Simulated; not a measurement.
# SrAl2O2: one candidate of a structure search

The task: take a trial cell of SrAl2O2 to zero force and stress.

Method: DFT PBE, scalar-relativistic, plane waves, PAW.

## (1) The starting structure

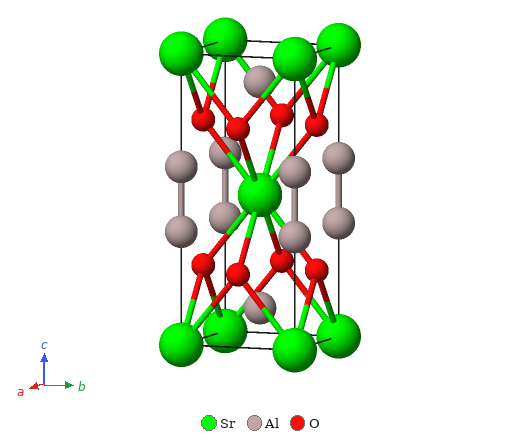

The starting structure, seen slightly off an axis (strontium green, aluminium light grey, oxygen red). Atoms on the faces are drawn again on the opposite ones. The cell drawn here is the conventional one.

Structure file:

```cif
data_structure
_symmetry_space_group_name_H-M 'I4/mmm'
_symmetry_Int_Tables_number 139
_cell_length_a 3.9775
_cell_length_b 3.9775
_cell_length_c 9.5862
_cell_angle_alpha 90.000
_cell_angle_beta 90.000
_cell_angle_gamma 90.000
_cell_volume 151.66
loop_
_atom_site_label
_atom_site_type_symbol
_atom_site_symmetry_multiplicity
_atom_site_Wyckoff_symbol
_atom_site_fract_x
_atom_site_fract_y
_atom_site_fract_z
_atom_site_occupancy
Sr1 Sr 2 a 0.00000 0.00000 0.00000 1
Al1 Al 4 e 0.50000 0.50000 0.11142 1
O1 O 4 d 0.00000 0.50000 0.25000 1
```

A structure generator made this guess: species swapped into a database cell of ErSi2Au2 (I4/mmm, No. 139), with Sr on the Er sites, Al on the Si sites and O on the Au sites. Lengths come from tabulated atomic sizes and are only a guess.

## (2) The guess as it stands, on a coarse mesh

File input.yaml:

```yaml
crystal:
  lattice:
    - [-1.98876586, 1.98876586, 4.79309941]
    - [1.98876586, -1.98876586, 4.79309941]
    - [1.98876586, 1.98876586, -4.79309941]
  atoms:
    - { symbol: Sr, position: [0.0, 0.0, 0.0] }
    - { symbol: Al, position: [0.6114223, 0.6114223, 0.0] }
    - { symbol: Al, position: [0.3885777, 0.3885777, 0.0] }
    - { symbol: O, position: [0.75, 0.25, 0.5] }
    - { symbol: O, position: [0.25, 0.75, 0.5] }
basis:
  ecutwfc: 420
kpoints:
  mp_grid: { grid: [6, 6, 6] }
hamiltonian:
  xc: pbe
scf:
  occupations: { method: gaussian, width: 0.1 }
  lower_state_search: "off"
output:
  forces: true
  stress: true
  eigenvalues: true
```

Command:

```
dft run input.yaml --threads 1 --pin off --max-ram 2560MiB --backend cpu --events-out ev --progress --plain --runs-dir out
```

Log (excerpt; [...] marks lines left out):

```text
[...]
SCF converged after 7 iterations
Free energy (F): -5752.521853 eV
[...]
E sigma→0 (E₀):  -5752.514954 eV
Entropy (-TS):   -0.013796 eV (-2.759 meV/atom)
Fermi energy:    9.005687 eV
[...]
--- Forces (eV/Å), atoms counted from 1 ---
  atom   1  Sr    -0.00000000     0.00000000    -0.00000000
  atom   2  Al     0.00000000     0.00000000     8.04489868
  atom   3  Al     0.00000000     0.00000000    -8.04489868
  atom   4  O      0.00000000     0.00000000     0.00000000
  atom   5  O     -0.00000000     0.00000000     0.00000000
[...]
--- Stress (GPa, compression-positive) ---
        2.906826       0.000000       0.000000
        0.000000       2.906826       0.000000
        0.000000      -0.000000      -7.265320
  P = ⅓ Tr σ = -0.4839 GPa (-4.839 kbar)
--- Band table (eV; the first three rows and the last of 30) ---
  k-point 0: bands = ["-26.3182", "-9.6687", "-8.4691", "-8.4251", "-8.4133", "-8.4133", "1.7665", "3.4651", "4.0045", "4.0045", "5.0589", "6.6145", "6.6145", "10.3303", "10.6539", "10.6539", "10.8008", "11.0520", "12.4552"]
[...]
```

Wall time 4.6 s (1 thread of Intel Xeon at 2.70GHz, shared host); peak memory 0.39 GiB.

From the probe: pressure -0.5 GPa, largest force 8.04 eV/Å, gap on this mesh none (metal). A guess like this is first relaxed loosely on the coarse mesh.

## (3) Spin check on a coarse mesh

input.yaml: that of step 2 with these lines changed.

```diff
@@ -9,4 +9,4 @@
     - { symbol: Al, position: [0.3885777, 0.3885777, 0.0] }
-    - { symbol: O, position: [0.75, 0.25, 0.5] }
-    - { symbol: O, position: [0.25, 0.75, 0.5] }
+    - { symbol: O, position: [0.75, 0.25, 0.5], spin: 1.0 }
+    - { symbol: O, position: [0.25, 0.75, 0.5], spin: 1.0 }
 basis:
@@ -24 +24,4 @@
   eigenvalues: true
+  populations: true
+magnetization:
+  spin_polarized: true
```

Command:

```
dft run input.yaml --threads 1 --pin off --max-ram 2560MiB --backend cpu --events-out ev --progress --plain --runs-dir out
```

Log (excerpt; [...] marks lines left out):

```text
[...]
SCF converged after 17 iterations
Magnetization: -0.0000 μB (14.0000 up, 14.0000 down)
Absolute magnetization: 0.0000 μB (∫|ρ↑−ρ↓|, with the PAW one-centre terms)
Spin contamination: 0.0000 ħ² per cell (⟨S²⟩ above its minimum at these occupations)
[...]
--- Löwdin populations: 5 sites ---
  site symbol       q [e]    m [muB]
     0     Sr      8.1468    -0.0000
     1     Al      2.8872    -0.0000
     2     Al      2.8872    -0.0000
     3      O      6.7593    -0.0000
     4      O      6.7593    -0.0000
  spilling = 0.020003 (of n_electrons = 28.000000)
```

Wall time 24 s (1 thread of Intel Xeon at 2.70GHz, shared host); peak memory 0.44 GiB.

Per atom:

```
atom  Löwdin electrons
 Sr1              8.15
 Al2              2.89
 Al3              2.89
  O4              6.76
  O5              6.76
```

The Löwdin counts miss 0.56 of the 28 electrons, which the atomic orbitals do not span, so they are no charges.

The same cell is solved with trial moments on O. The largest site moment that stays is 0.00 μB and the cell's total 0.00 μB. The workflow keeps spin only above 0.25 μB on a site, so the next run goes without spin.

(Continued in part 2 of 3.)
